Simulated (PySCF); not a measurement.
**KI: from the state search to spectroscopic constants**

Aim: find the lowest electronic state of KI, scan its bond at several levels of theory, and get bond length, wavenumber and dissociation energy from each curve.

Computed with PySCF 2.14.0. Level: K def2-TZVPP, I def2-TZVPP with ECP28, scalar-relativistic core potentials.

## 1. Set-up

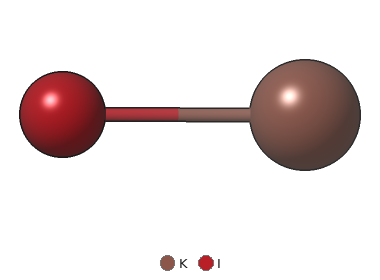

The two atoms at the starting distance (potassium brown, iodine red).

A driver script around PySCF takes these settings:

| Item | Value |
| --- | --- |
| atoms | K, I |
| charge | 0 |
| basis | K def2-TZVPP, I def2-TZVPP with ECP28 |
| Hamiltonian | scalar-relativistic core potentials |
| basis functions | 83 |
| electrons treated | 44 |
| masses in u | 38.9637, 126.9045 |
| levels | PBE0, PBE, r²SCAN, BLYP, BP86, revPBE, B3LYP, ωB97X, HF, MP2, SCS-MP2, CCSD, CCSD(T) |
| grid | 80 radial by 434 angular points |
| occupations | held fixed by the projection of orbital angular momentum |
| dissociation limit | K + I, each in its ground configuration |
| starting distance in angstrom | 3.255 |
| values of 2S to try | 0, 2 |

Launch:

```bash
$ OMP_NUM_THREADS=1 python dia.py task.json out
```

The runs that follow: PBE0 along the bond; Higher solutions at PBE0; PBE (GGA); r²SCAN (meta-GGA); BLYP (GGA); BP86 (GGA); revPBE (GGA); B3LYP; ωB97X (range-separated hybrid); RHF (mean field); MP2 and coupled cluster.

Before running it: what results should come out? Wanted: for each run, Re; ωe; De; μ.

The runs gave:

Lowest PBE0 solution found, without spin–orbit coupling: ¹Σ⁺ (singlet), closed shell. The other levels ran on it alone.

| level | Re (Å) | ωe (cm⁻¹) | De (eV) | μ (D) |
| --- | --- | --- | --- | --- |
| RHF | 3.153 | 174.7 | 2.64 | -12.05 |
| RHF-MP2 | 3.085 | 184.8 | 3.50 | n/a |
| RHF-SCS-MP2 | 3.100 | 182.4 | 3.41 | n/a |
| RHF-CCSD | 3.103 | 182.3 | 3.30 | n/a |
| RHF-CCSD(T) | 3.100 | 182.8 | 3.36 | n/a |
| PBE | 3.077 | 179.2 | 3.39 | -10.67 |
| revPBE | 3.105 | 173.6 | 3.28 | -10.80 |
| BLYP | 3.108 | 174.2 | 3.24 | -10.71 |
| BP86 | 3.084 | 177.5 | 3.41 | -10.92 |
| r²SCAN | 3.084 | 181.8 | 3.55 | -11.25 |
| B3LYP | 3.094 | 178.8 | 3.33 | -11.04 |
| PBE0 | 3.071 | 182.7 | 3.43 | -11.06 |
| ωB97X | 3.091 | 181.7 | 3.71 | -11.55 |
| measured | 3.047844 | 186.53 | n/a | n/a |

De is counted to K + I in their ground configurations. A positive dipole means K(−)I(+).

Measured values: Huber and Herzberg, Constants of Diatomic Molecules, 1979.

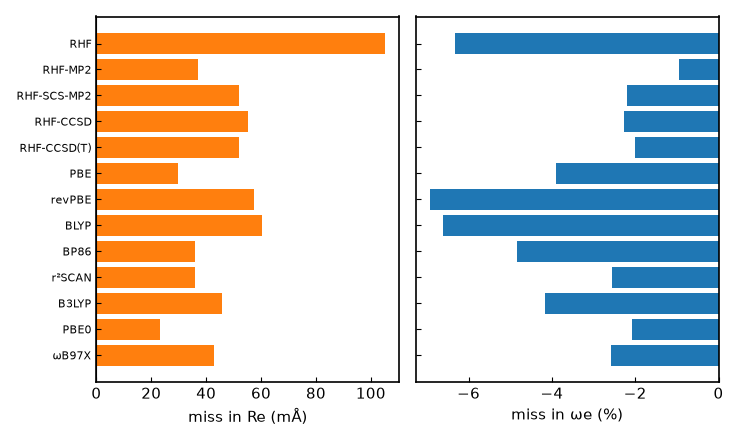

Differences in bond length and wavenumber from the measured constants.

What this shows: Judged by the measured constants: best bond length PBE0 (+23 mÅ), worst RHF (+105 mÅ); best wavenumber RHF-MP2 (-0.9 %), worst revPBE (-6.9 %). Of the levels with a De here, RHF gives the least (2.64 eV) and ωB97X the most (3.71 eV).

Correlated steps freeze 9 core orbitals. Spin–orbit coupling is left out, which matters for elements this heavy, above all for dissociation energies.

**Sources of the measured values.**

Huber and Herzberg, Constants of Diatomic Molecules, 1979 reports, for the gas: bond length Re 3.04784 Å; harmonic wavenumber ωe 186.53 cm⁻¹.
